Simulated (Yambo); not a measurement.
System: PbS, space group R3m (No. 160), 2 atoms in the primitive cell; a = 4.225 Å, c = 10.356 Å (hexagonal axes). Starting point: PBE, PseudoDojo 0.4.1 SR PBE standard, no spin polarisation, no spin-orbit coupling, 4×4×4 k mesh, 762 eV cutoff, fixed occupations (Yambo 5.3.0). Many-body step: GW with frequency dependence of W plasmon pole, bands in the response 70, bands in the self-energy 70, cutoff of the response matrix 6 Ry and cutoff of exchange and Vxc 56 Ry.

In PBE the smallest gap over these k points is 0.46 eV, with direct gaps of 0.46 eV at L, 0.53 eV at Z and 3.18 eV at B.

What does GW give?

Over the k points that were corrected, the smallest gap goes from 0.46 eV in PBE (direct at L) to 0.54 eV in GW (direct at L), a change of +0.08 eV (+16 %). Counted from the valence top, the lowest empty level moves by +0.08 eV at L, +0.07 eV at Z and +0.13 eV at B; over the 13 points that were corrected the shifts run from +0.07 to +0.41 eV: a spread of 0.34 eV on a mean of 0.20 eV, so one scissor shift doesn't describe this level. The top filled level also moves against the valence top, by −0.28 eV at F. The quasiparticle weight (renormalisation factor) lies between 0.77 and 0.82 for the top filled and first empty levels.

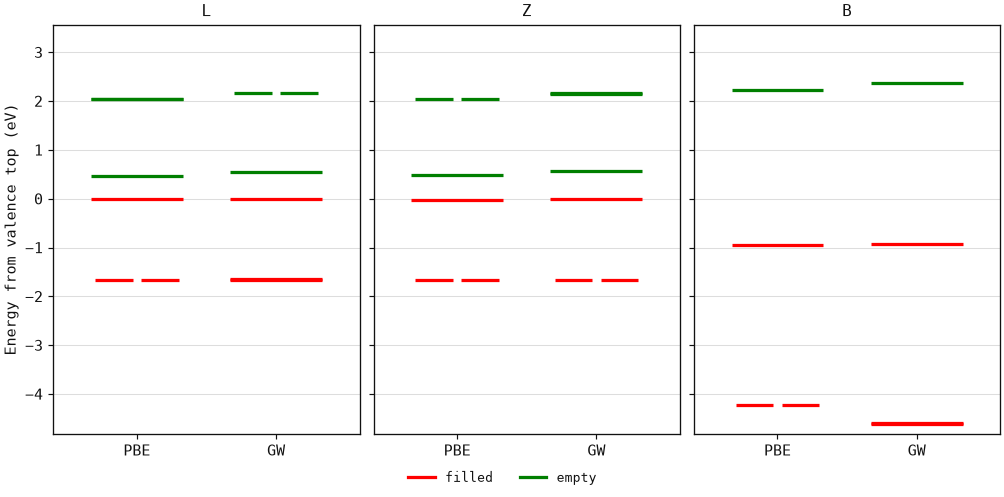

Levels at L, Z and B in PBE and in GW, each set counted from its own valence top. Only the states that were corrected are drawn, so degenerate partners can be missing. In reduced coordinates of the cell that was run, L is (0.5, 0, 0), Z is (0.5, 0.5, 0.5) and B is (0.75, 0.5, 0.25).

```csv
k point,PBE direct gap (eV),GW direct gap (eV)
L,0.46,0.54
Z,0.53,0.58
B,3.18,3.29
```

The k mesh is coarse (spacing up to 0.46 Å⁻¹), so the values aren't converged. The potentials hold a filled d shell without the s and p states of that shell, which can shift GW and Hartree-Fock gaps by tenths of an eV. Between passes the levels were reset to the linearisation about the Kohn-Sham level, since this version mixes two points of expansion; the levels printed in its table differ. Spin-orbit coupling is left out, which matters for Pb. The usual form of PbS is rocksalt. Bands, cutoffs and mesh are finite, so these values aren't at the basis limit.

The Yambo run behind this (2 atoms in its input) needed 10 min of wall time on one thread of Arm Neoverse V1. The host was shared with other jobs, which can slow a run. The ground-state run before it isn't counted.
